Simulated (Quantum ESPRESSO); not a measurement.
# How the atoms sit in YPO₄

YPO₄ (space group I4₁/amd, No. 141), a = 6.881 Å and c = 5.997 Å. This is the relaxed structure, by PBEsol in Quantum ESPRESSO.

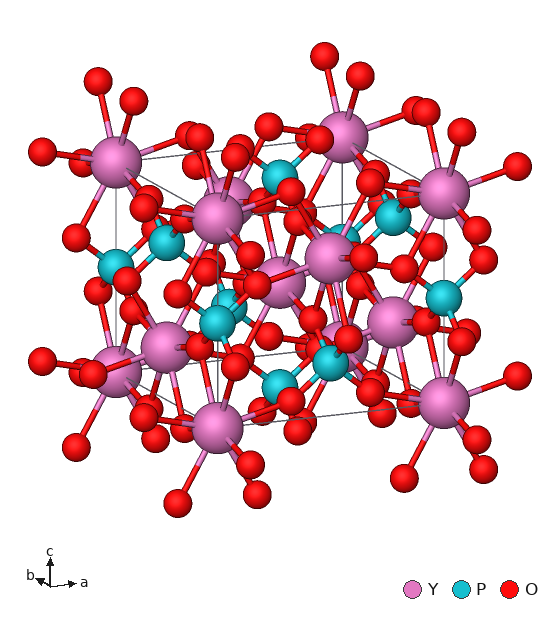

Thin lines mark the conventional cell. Atoms beyond the cell are drawn where they complete the neighbours of those inside.

Each Y has eight O neighbours, 2.30–2.36 Å away. Around each P lie four O, at the corners of a tetrahedron, 1.54 Å away. No two PO₄ tetrahedra have an atom in common. Each O is bound to one P and two Y. The bonds link all atoms into one three-dimensional net.

The conventional cell holds 4 formula units in 283.9 Å³, which makes a density of 4.30 g/cm³.

The run (Quantum ESPRESSO's pw.x, cell relaxation, PBEsol, YPO4, 12 atoms, k-mesh 4×4×4, cutoff 1142.9 eV) took 4.4 min on 4 MPI ranks of Arm Neoverse V2, shared host.

[This study's Quantum ESPRESSO runs used version 7.5.]
